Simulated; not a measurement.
# B2H2 (triplet): PBE, r2SCAN, PBE0, B3LYP, r2SCANh, wB97M-V over vertical spin and charge gaps, cc-pVTZ, part 2 of 3

Gaussian basis; cc-pVTZ, all electrons in the functionals. Earlier steps stand in the parts before.

### 14 PBE0, charge 0, quintet

in.yaml reads:

```yaml
crystal:
  periodic: [false, false, false]
  atoms:
    - {symbol: B, position_ang: [0.000000, 0.000000, 0.675628]}
    - {symbol: B, position_ang: [0.000000, 0.000000, -0.909454]}
    - {symbol: H, position_ang: [0.000000, 1.047868, 1.253990]}
    - {symbol: H, position_ang: [0.000000, -1.047868, 1.253990]}
basis:
  gaussian: {orbitals: cc-pVTZ}
magnetization: {spin_polarized: true, initial_magnetization: 4}
hamiltonian: {xc: {name: PBE0}}
output: {forces: true, orbitals: {seedname: orbitals}}
```

On the command line:

```
$ dft run in.yaml --threads 2 --pin off --events-out ev --progress --plain --max-ram 24576MiB --backend cuda --devices 0, --max-vram 18GiB
```

What it wrote, shortened:

```text
Functional definition: PBE0
  name "PBE0"
  cite "Adamo & Barone, J. Chem. Phys. 110, 6158 (1999) doi:10.1063/1.478522"
  cite "Perdew, Burke & Ernzerhof, Phys. Rev. Lett. 77, 3865 (1996) doi:10.1103/PhysRevLett.77.3865"
  parent pbe
[...]
544 factors; their error is unknown
[...]
mean field -1373.53979162 eV, -50.4766563232 hartree, gradient 2.4e-5 eV, S^2 6.004411; 2 other end points of the search recorded, 0 dependent functions left out
[...]
Total energy: -1373.53981948 eV, -50.4766573473 hartree
Atom 0 at     0.000000     0.000000     0.675628 Å, force    -0.000000     0.000000     3.157873 eV/Å
Atom 1 at     0.000000     0.000000    -0.909454 Å, force    -0.000000    -0.000000    -1.945340 eV/Å
Atom 2 at     0.000000     1.047868     1.253990 Å, force     0.000000     0.909573    -0.606267 eV/Å
Atom 3 at     0.000000    -1.047868     1.253990 Å, force     0.000000    -0.909573    -0.606267 eV/Å
Dipole moment:     0.000000    -0.000000     0.299732 e Å
```

It took 25 s on 1 × H100 (card shared with other runs) with 2 threads of AMD EPYC 7R13, shared host; peak host memory 0.78 GiB.

From the report: ⟨S²⟩ of the determinant 6.004 (pure quintet: 6.00).

From charge 0, triplet: +472.8 kJ/mol.

### 15 PBE0, charge 1, doublet

Changes to in.yaml since step 14:

```diff
@@ -9,3 +9,4 @@
   gaussian: {orbitals: cc-pVTZ}
-magnetization: {spin_polarized: true, initial_magnetization: 4}
+total_charge: 1
+magnetization: {spin_polarized: true, initial_magnetization: 1}
 hamiltonian: {xc: {name: PBE0}}
```

The command is unchanged.

What it wrote, shortened:

```text
Functional definition: PBE0
  name "PBE0"
  cite "Adamo & Barone, J. Chem. Phys. 110, 6158 (1999) doi:10.1063/1.478522"
  cite "Perdew, Burke & Ernzerhof, Phys. Rev. Lett. 77, 3865 (1996) doi:10.1103/PhysRevLett.77.3865"
  parent pbe
[...]
544 factors; their error is unknown
[...]
mean field -1369.03208111 eV, -50.3110010176 hartree, gradient 2.9e-5 eV, S^2 0.752601; 3 other end points of the search recorded, 0 dependent functions left out
[...]
Total energy: -1369.03210861 eV, -50.3110020280 hartree
Atom 0 at     0.000000     0.000000     0.675628 Å, force    -0.000000     0.000000     2.928648 eV/Å
Atom 1 at     0.000000     0.000000    -0.909454 Å, force    -0.000000     0.000000    -2.726628 eV/Å
Atom 2 at     0.000000     1.047868     1.253990 Å, force     0.000000    -0.050960    -0.101010 eV/Å
Atom 3 at     0.000000    -1.047868     1.253990 Å, force     0.000000     0.050960    -0.101010 eV/Å
Dipole moment:    -0.000000    -0.000000    -0.361994 e Å
```

Run time: 20 s. Hardware: 1 × H100 (card shared with other runs) with 2 threads of AMD EPYC 7R13, shared host; peak host memory 0.77 GiB.

From the report: ⟨S²⟩ of the determinant 0.753 (pure doublet: 0.75).

From charge 0, triplet: +907.7 kJ/mol.

The fields below are evaluated on a grid from the run's orbitals.

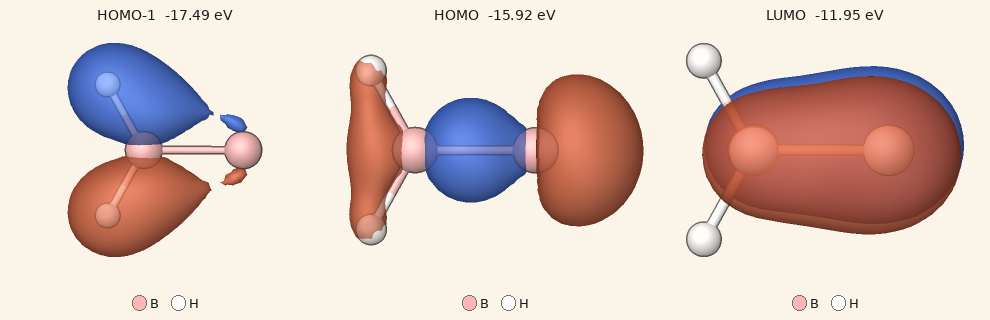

PBE0/cc-pVTZ orbitals (alpha spin) near the gap, drawn at the value that encloses 70 % of each; the two colours are the two signs.

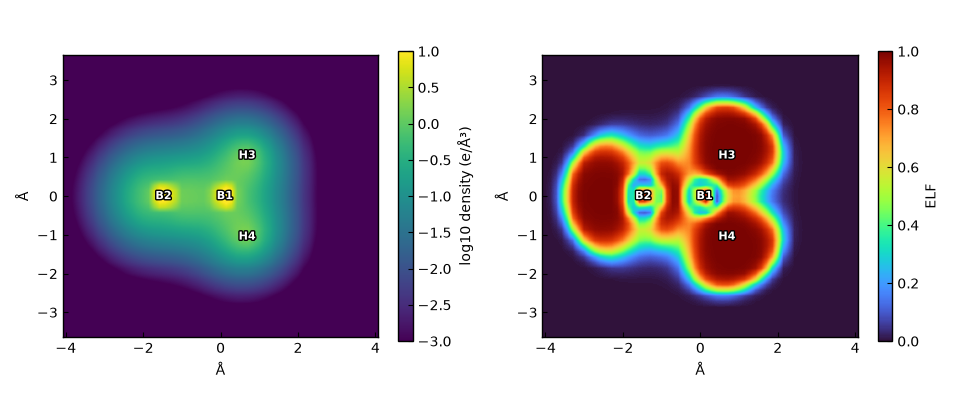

Density (left) and ELF (right) in a plane through or near 4 of the atoms.

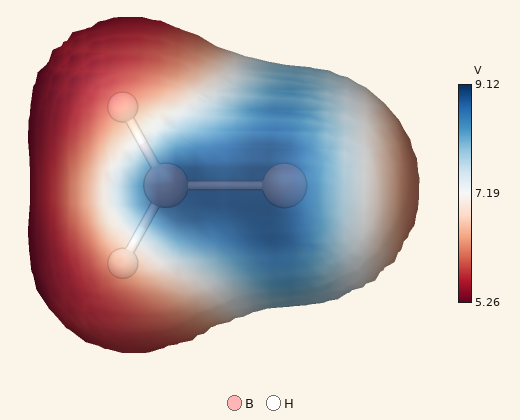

Electrostatic potential on the surface of density 0.002 e/bohr³; red is low, blue high. It runs from 5.26 to 9.12 V.

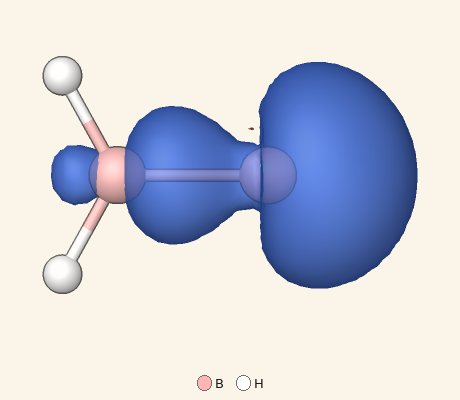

Spin density at ±0.03 e/Å³ (alpha excess blue, beta excess red).

### 16 PBE0, charge 1, quartet

Changes to in.yaml since step 15:

```diff
@@ -10,3 +10,3 @@
 total_charge: 1
-magnetization: {spin_polarized: true, initial_magnetization: 1}
+magnetization: {spin_polarized: true, initial_magnetization: 3}
 hamiltonian: {xc: {name: PBE0}}
```

The command is unchanged.

What it wrote, shortened:

```text
Functional definition: PBE0
  name "PBE0"
  cite "Adamo & Barone, J. Chem. Phys. 110, 6158 (1999) doi:10.1063/1.478522"
  cite "Perdew, Burke & Ernzerhof, Phys. Rev. Lett. 77, 3865 (1996) doi:10.1103/PhysRevLett.77.3865"
  parent pbe
[...]
544 factors; their error is unknown
[...]
mean field -1365.76842239 eV, -50.1910637718 hartree, gradient 1.8e-5 eV, S^2 3.757288; 1 other end points of the search recorded, 0 dependent functions left out
[...]
Total energy: -1365.76845149 eV, -50.1910648410 hartree
Atom 0 at     0.000000     0.000000     0.675628 Å, force     0.000000    -0.000000    -3.941644 eV/Å
Atom 1 at     0.000000     0.000000    -0.909454 Å, force    -0.000000     0.000000    -0.979295 eV/Å
Atom 2 at     0.000000     1.047868     1.253990 Å, force     0.000000     0.952660     2.460469 eV/Å
Atom 3 at     0.000000    -1.047868     1.253990 Å, force     0.000000    -0.952660     2.460469 eV/Å
Dipole moment:     0.000000    -0.000000     0.157744 e Å
```

It took 17 s on 1 × H100 (card shared with other runs) with 2 threads of AMD EPYC 7R13, shared host; peak host memory 0.78 GiB.

From the report: ⟨S²⟩ of the determinant 3.757 (pure quartet: 3.75).

From charge 0, triplet: +1222.6 kJ/mol.

### 17 B3LYP, charge 0, triplet

Changes to in.yaml since step 16:

```diff
@@ -9,5 +9,3 @@
   gaussian: {orbitals: cc-pVTZ}
-total_charge: 1
-magnetization: {spin_polarized: true, initial_magnetization: 3}
-hamiltonian: {xc: {name: PBE0}}
-output: {forces: true, orbitals: {seedname: orbitals}}
+magnetization: {spin_polarized: true, initial_magnetization: 2}
+hamiltonian: {xc: {name: B3LYP}}
```

The command is unchanged.

What it wrote, shortened:

```text
Functional definition: B3LYP
  name "B3LYP"
  cite "Stephens, Devlin, Chabalowski & Frisch, J. Phys. Chem. 98, 11623 (1994) doi:10.1021/j100096a001"
  cite "Becke, Phys. Rev. A 38, 3098 (1988) doi:10.1103/PhysRevA.38.3098"
  cite "Lee, Yang & Parr, Phys. Rev. B 37, 785 (1988) doi:10.1103/PhysRevB.37.785"
  cite "Vosko, Wilk & Nusair, Can. J. Phys. 58, 1200 (1980) doi:10.1139/p80-159"
[...]
544 factors; their error is unknown
[...]
mean field -1380.83661619 eV, -50.7448096805 hartree, gradient 3.0e-5 eV, S^2 2.003072; 0 other end points of the search recorded, 0 dependent functions left out
reference -1380.83681860 eV, -50.7448171186 hartree; 7, 5 occupied and 81, 83 virtual orbitals, 544 factors
Total energy: -1380.83681860 eV, -50.7448171186 hartree
```

Run time: 20 s. Hardware: 1 × H100 (card shared with other runs) with 2 threads of AMD EPYC 7R13, shared host; peak host memory 0.77 GiB.

From the report: ⟨S²⟩ of the determinant 2.003 (pure triplet: 2.00).

### 18 B3LYP, charge 0, singlet

Changes to in.yaml since step 17:

```diff
@@ -9,3 +9,3 @@
   gaussian: {orbitals: cc-pVTZ}
-magnetization: {spin_polarized: true, initial_magnetization: 2}
+magnetization: {spin_polarized: true, initial_magnetization: 0}
 hamiltonian: {xc: {name: B3LYP}}
```

On the command line:

```
$ dft run in.yaml --threads 1 --pin off --events-out ev --progress --plain --max-ram 4096MiB --backend cpu
```

What it wrote, shortened:

```text
Functional definition: B3LYP
  name "B3LYP"
  cite "Stephens, Devlin, Chabalowski & Frisch, J. Phys. Chem. 98, 11623 (1994) doi:10.1021/j100096a001"
  cite "Becke, Phys. Rev. A 38, 3098 (1988) doi:10.1103/PhysRevA.38.3098"
  cite "Lee, Yang & Parr, Phys. Rev. B 37, 785 (1988) doi:10.1103/PhysRevB.37.785"
  cite "Vosko, Wilk & Nusair, Can. J. Phys. 58, 1200 (1980) doi:10.1139/p80-159"
[...]
544 factors; their error is unknown
[...]
mean field -1380.58566066 eV, -50.7355872347 hartree, gradient 9.9e-6 eV, S^2 0.954150; 12 other end points of the search recorded, 0 dependent functions left out
reference -1380.58586122 eV, -50.7355946053 hartree; 6, 6 occupied and 82, 82 virtual orbitals, 544 factors
Total energy: -1380.58586122 eV, -50.7355946053 hartree
```

Run time: 12 s. Hardware: 1 thread of AMD EPYC 7R13, shared host.

From the report: ⟨S²⟩ of the determinant 0.954 (pure singlet: 0.00). The determinant is far from a pure spin state, so its energy mixes those of several spin states (harmless only where they are near-degenerate, as at dissociation).

From charge 0, triplet: +24.2 kJ/mol.

### 19 B3LYP, charge 0, quintet

Changes to in.yaml since step 18:

```diff
@@ -9,3 +9,3 @@
   gaussian: {orbitals: cc-pVTZ}
-magnetization: {spin_polarized: true, initial_magnetization: 0}
+magnetization: {spin_polarized: true, initial_magnetization: 4}
 hamiltonian: {xc: {name: B3LYP}}
```

On the command line:

```
$ dft run in.yaml --threads 2 --pin off --events-out ev --progress --plain --max-ram 24576MiB --backend cuda --devices 0, --max-vram 18GiB
```

What it wrote, shortened:

```text
Functional definition: B3LYP
  name "B3LYP"
  cite "Stephens, Devlin, Chabalowski & Frisch, J. Phys. Chem. 98, 11623 (1994) doi:10.1021/j100096a001"
  cite "Becke, Phys. Rev. A 38, 3098 (1988) doi:10.1103/PhysRevA.38.3098"
  cite "Lee, Yang & Parr, Phys. Rev. B 37, 785 (1988) doi:10.1103/PhysRevB.37.785"
  cite "Vosko, Wilk & Nusair, Can. J. Phys. 58, 1200 (1980) doi:10.1139/p80-159"
[...]
544 factors; their error is unknown
[...]
mean field -1375.63814116 eV, -50.5537692467 hartree, gradient 1.0e-5 eV, S^2 6.003845; 3 other end points of the search recorded, 0 dependent functions left out
reference -1375.63834433 eV, -50.5537767131 hartree; 8, 4 occupied and 80, 84 virtual orbitals, 544 factors
Total energy: -1375.63834433 eV, -50.5537767131 hartree
```

It took 17 s on 1 × H100 (card shared with other runs) with 2 threads of AMD EPYC 7R13, shared host; peak host memory 0.77 GiB.

From the report: ⟨S²⟩ of the determinant 6.004 (pure quintet: 6.00).

From charge 0, triplet: +501.6 kJ/mol.

### 20 B3LYP, charge 1, doublet

Changes to in.yaml since step 19:

```diff
@@ -9,3 +9,4 @@
   gaussian: {orbitals: cc-pVTZ}
-magnetization: {spin_polarized: true, initial_magnetization: 4}
+total_charge: 1
+magnetization: {spin_polarized: true, initial_magnetization: 1}
 hamiltonian: {xc: {name: B3LYP}}
```

The command is unchanged.

What it wrote, shortened:

```text
Functional definition: B3LYP
  name "B3LYP"
  cite "Stephens, Devlin, Chabalowski & Frisch, J. Phys. Chem. 98, 11623 (1994) doi:10.1021/j100096a001"
  cite "Becke, Phys. Rev. A 38, 3098 (1988) doi:10.1103/PhysRevA.38.3098"
  cite "Lee, Yang & Parr, Phys. Rev. B 37, 785 (1988) doi:10.1103/PhysRevB.37.785"
  cite "Vosko, Wilk & Nusair, Can. J. Phys. 58, 1200 (1980) doi:10.1139/p80-159"
[...]
544 factors; their error is unknown
[...]
mean field -1371.51112836 eV, -50.4021043237 hartree, gradient 1.8e-5 eV, S^2 0.752162; 3 other end points of the search recorded, 0 dependent functions left out
reference -1371.51133523 eV, -50.4021119260 hartree; 6, 5 occupied and 82, 83 virtual orbitals, 544 factors
Total energy: -1371.51133523 eV, -50.4021119260 hartree
```

It took 21 s on 1 × H100 (card shared with other runs) with 2 threads of AMD EPYC 7R13, shared host; peak host memory 0.77 GiB.

From the report: ⟨S²⟩ of the determinant 0.752 (pure doublet: 0.75).

From charge 0, triplet: +899.8 kJ/mol.

### 21 B3LYP, charge 1, quartet

Changes to in.yaml since step 20:

```diff
@@ -10,3 +10,3 @@
 total_charge: 1
-magnetization: {spin_polarized: true, initial_magnetization: 1}
+magnetization: {spin_polarized: true, initial_magnetization: 3}
 hamiltonian: {xc: {name: B3LYP}}
```

The command is unchanged.

What it wrote, shortened:

```text
Functional definition: B3LYP
  name "B3LYP"
  cite "Stephens, Devlin, Chabalowski & Frisch, J. Phys. Chem. 98, 11623 (1994) doi:10.1021/j100096a001"
  cite "Becke, Phys. Rev. A 38, 3098 (1988) doi:10.1103/PhysRevA.38.3098"
  cite "Lee, Yang & Parr, Phys. Rev. B 37, 785 (1988) doi:10.1103/PhysRevB.37.785"
  cite "Vosko, Wilk & Nusair, Can. J. Phys. 58, 1200 (1980) doi:10.1139/p80-159"
[...]
544 factors; their error is unknown
[...]
mean field -1368.07824612 eV, -50.2759482281 hartree, gradient 1.8e-5 eV, S^2 3.756297; 1 other end points of the search recorded, 0 dependent functions left out
reference -1368.07844878 eV, -50.2759556759 hartree; 7, 4 occupied and 81, 84 virtual orbitals, 544 factors
Total energy: -1368.07844878 eV, -50.2759556759 hartree
```

It took 18 s on 1 × H100 (card shared with other runs) with 2 threads of AMD EPYC 7R13, shared host; peak host memory 0.77 GiB.

From the report: ⟨S²⟩ of the determinant 3.756 (pure quartet: 3.75).

From charge 0, triplet: +1231.0 kJ/mol.

### 22 r2SCANh, charge 0, triplet

Changes to in.yaml since step 21:

```diff
@@ -9,4 +9,3 @@
   gaussian: {orbitals: cc-pVTZ}
-total_charge: 1
-magnetization: {spin_polarized: true, initial_magnetization: 3}
-hamiltonian: {xc: {name: B3LYP}}
+magnetization: {spin_polarized: true, initial_magnetization: 2}
+hamiltonian: {xc: {name: r2SCANh}}
```

Launched as before.

What it wrote, shortened:

```text
Functional definition: r2SCANh
  name "r2SCANh"
  cite "Bursch, Neugebauer, Ehlert & Grimme, J. Chem. Phys. 156, 134105 (2022) doi:10.1063/5.0086040"
  cite "Furness, Kaplan, Ning, Perdew & Sun, J. Phys. Chem. Lett. 11, 8208 (2020) doi:10.1021/acs.jpclett.0c02405"
  cite "Furness, Kaplan, Ning, Perdew & Sun, J. Phys. Chem. Lett. 11, 9248 (2020) doi:10.1021/acs.jpclett.0c03077"
  parent r2scan
[...]
544 factors; their error is unknown
[...]
mean field -1379.63783808 eV, -50.7007553972 hartree, gradient 6.4e-5 eV, S^2 2.005742; 0 other end points of the search recorded, 0 dependent functions left out
reference -1379.63784937 eV, -50.7007558123 hartree; 7, 5 occupied and 81, 83 virtual orbitals, 544 factors
Total energy: -1379.63784937 eV, -50.7007558123 hartree
```

It took 22 s on 1 × H100 (card shared with other runs) with 2 threads of AMD EPYC 7R13, shared host; peak host memory 0.78 GiB.

From the report: ⟨S²⟩ of the determinant 2.006 (pure triplet: 2.00).

### 23 r2SCANh, charge 1, quartet

Changes to in.yaml since step 22:

```diff
@@ -9,3 +9,4 @@
   gaussian: {orbitals: cc-pVTZ}
-magnetization: {spin_polarized: true, initial_magnetization: 2}
+total_charge: 1
+magnetization: {spin_polarized: true, initial_magnetization: 3}
 hamiltonian: {xc: {name: r2SCANh}}
```

The command is unchanged.

What it wrote, shortened:

```text
Functional definition: r2SCANh
  name "r2SCANh"
  cite "Bursch, Neugebauer, Ehlert & Grimme, J. Chem. Phys. 156, 134105 (2022) doi:10.1063/5.0086040"
  cite "Furness, Kaplan, Ning, Perdew & Sun, J. Phys. Chem. Lett. 11, 8208 (2020) doi:10.1021/acs.jpclett.0c02405"
  cite "Furness, Kaplan, Ning, Perdew & Sun, J. Phys. Chem. Lett. 11, 9248 (2020) doi:10.1021/acs.jpclett.0c03077"
  parent r2scan
[...]
544 factors; their error is unknown
[...]
mean field -1366.97701345 eV, -50.2354786740 hartree, gradient 3.8e-6 eV, S^2 3.760598; 3 other end points of the search recorded, 0 dependent functions left out
reference -1366.97702592 eV, -50.2354791323 hartree; 7, 4 occupied and 81, 84 virtual orbitals, 544 factors
Total energy: -1366.97702592 eV, -50.2354791323 hartree
```

It took 19 s on 1 × H100 (card shared with other runs) with 2 threads of AMD EPYC 7R13, shared host; peak host memory 0.79 GiB.

From the report: ⟨S²⟩ of the determinant 3.761 (pure quartet: 3.75).

From charge 0, triplet: +1221.6 kJ/mol.

### 24 wB97M-V, charge 0, triplet

Changes to in.yaml since step 23:

```diff
@@ -9,4 +9,4 @@
   gaussian: {orbitals: cc-pVTZ}
-total_charge: 1
-magnetization: {spin_polarized: true, initial_magnetization: 3}
-hamiltonian: {xc: {name: r2SCANh}}
+magnetization: {spin_polarized: true, initial_magnetization: 2}
+hamiltonian: {xc: {name: wB97M-V}}
+output: {forces: true, orbitals: {seedname: orbitals}}
```

Launched as before.

What it wrote:

```text
Functional definition: wB97M-V
  name "wB97M-V"
  cite "Mardirossian & Head-Gordon, J. Chem. Phys. 144, 214110 (2016) doi:10.1063/1.4952647"
  cite "Becke, J. Chem. Phys. 107, 8554 (1997) doi:10.1063/1.475007"
  cite "Vydrov & Van Voorhis, J. Chem. Phys. 133, 244103 (2010) doi:10.1063/1.3521275"
  # Of w^i u^j: cxij and so on, Table III.
  parameter omega = 0.3/bohr
  parameter cx = 0.15
  parameter cx01 = 1.007
  parameter cx10 = 0.259
  parameter css00 = 0.443
  parameter css04 = -1.437
  parameter css10 = -4.535
  parameter css20 = -3.390
  parameter css43 = 4.278
  parameter cos00 = 1.000
  parameter cos10 = 1.358
  parameter cos20 = 2.924
  parameter cos21 = -8.812
  parameter cos60 = -1.390
  parameter cos61 = 9.142
  parameter b = 6.0
  parameter c = 0.01
  gx(w, u) = 1 - cx + cx01*u + cx10*w
  gss(w, u) = css00 + css04*u^4 + css10*w + css20*w^2 + css43*w^4*u^3
  gos(w, u) = cos00 + cos10*w + (cos20 + cos21*u)*w^2 + (cos60 + cos61*u)*w^6
  exchange = spin_sum(e_x_unif_sr(omega)*gx(b97_w, b97_u_x)) + cx*exact_x_sr(omega) + exact_x_lr(omega)
  correlation = spin_sum(e_c_pw_mod_same_spin*gss(b97_w, b97_u_same))
      + integral(e_c_pw_mod_opposite_spin*gos(b97_w_opposite, b97_u_opposite)) + vv10(b, c)
544 factors; their error is unknown
120 factors; integrals over basis functions are off by at most 5.5e-5 eV
mean field evaluation 1: about -1377.9700 eV, gradient 1.4e1 eV
mean field evaluation 2: about -1378.9632 eV, gradient 8.3e0 eV
mean field evaluation 4: about -1379.4845 eV, gradient 6.5e-1 eV
mean field evaluation 8: about -1379.5024 eV, gradient 2.9e-2 eV
mean field evaluation 16: about -1379.5024 eV, gradient 2.9e-5 eV
mean field -1379.50235992 eV, -50.6957766668 hartree, gradient 2.9e-5 eV, S^2 2.002780; 0 other end points of the search recorded, 0 dependent functions left out
the calculation of the forces begins
reference -1379.50239657 eV, -50.6957780135 hartree; 7, 5 occupied and 81, 83 virtual orbitals, 544 factors
Total energy: -1379.50239657 eV, -50.6957780135 hartree
Atom 0 at     0.000000     0.000000     0.675628 Å, force     0.000000     0.000000     0.263479 eV/Å
Atom 1 at     0.000000     0.000000    -0.909454 Å, force    -0.000000     0.000000    -0.020572 eV/Å
Atom 2 at     0.000000     1.047868     1.253990 Å, force    -0.000000    -0.148278    -0.121453 eV/Å
Atom 3 at     0.000000    -1.047868     1.253990 Å, force    -0.000000     0.148278    -0.121453 eV/Å
Dipole moment:     0.000000    -0.000000    -0.134725 e Å
```

Run time: 20 s. Hardware: 1 × H100 (card shared with other runs) with 2 threads of AMD EPYC 7R13, shared host; peak host memory 0.81 GiB.

From the report: ⟨S²⟩ of the determinant 2.003 (pure triplet: 2.00).

### 25 wB97M-V, charge 0, singlet

Changes to in.yaml since step 24:

```diff
@@ -9,4 +9,4 @@
   gaussian: {orbitals: cc-pVTZ}
-magnetization: {spin_polarized: true, initial_magnetization: 2}
+magnetization: {spin_polarized: true, initial_magnetization: 0}
 hamiltonian: {xc: {name: wB97M-V}}
-output: {forces: true, orbitals: {seedname: orbitals}}
+output: {orbitals: {seedname: orbitals}}
```

On the command line:

```
$ dft run in.yaml --threads 1 --pin off --events-out ev --progress --plain --max-ram 4096MiB --backend cpu
```

What it wrote, shortened:

```text
Functional definition: wB97M-V
  name "wB97M-V"
  cite "Mardirossian & Head-Gordon, J. Chem. Phys. 144, 214110 (2016) doi:10.1063/1.4952647"
  cite "Becke, J. Chem. Phys. 107, 8554 (1997) doi:10.1063/1.475007"
  cite "Vydrov & Van Voorhis, J. Chem. Phys. 133, 244103 (2010) doi:10.1063/1.3521275"
  # Of w^i u^j: cxij and so on, Table III.
[...]
  gx(w, u) = 1 - cx + cx01*u + cx10*w
[...]
      + integral(e_c_pw_mod_opposite_spin*gos(b97_w_opposite, b97_u_opposite)) + vv10(b, c)
544 factors; their error is unknown
120 factors; integrals over basis functions are off by at most 5.5e-5 eV
[...]
mean field -1379.10628540 eV, -50.6812211965 hartree, gradient 6.7e-6 eV, S^2 0.934803; 8 other end points of the search recorded, 0 dependent functions left out
reference -1379.10632234 eV, -50.6812225543 hartree; 6, 6 occupied and 82, 82 virtual orbitals, 544 factors
Total energy: -1379.10632234 eV, -50.6812225543 hartree
```

It took 20 s on 1 thread of AMD EPYC 7R13, shared host; peak memory 0.25 GiB.

From the report: ⟨S²⟩ of the determinant 0.935 (pure singlet: 0.00). The determinant is far from a pure spin state, so its energy mixes those of several spin states (harmless only where they are near-degenerate, as at dissociation).

From charge 0, triplet: +38.2 kJ/mol.

(Continued in part 3 of 3.)
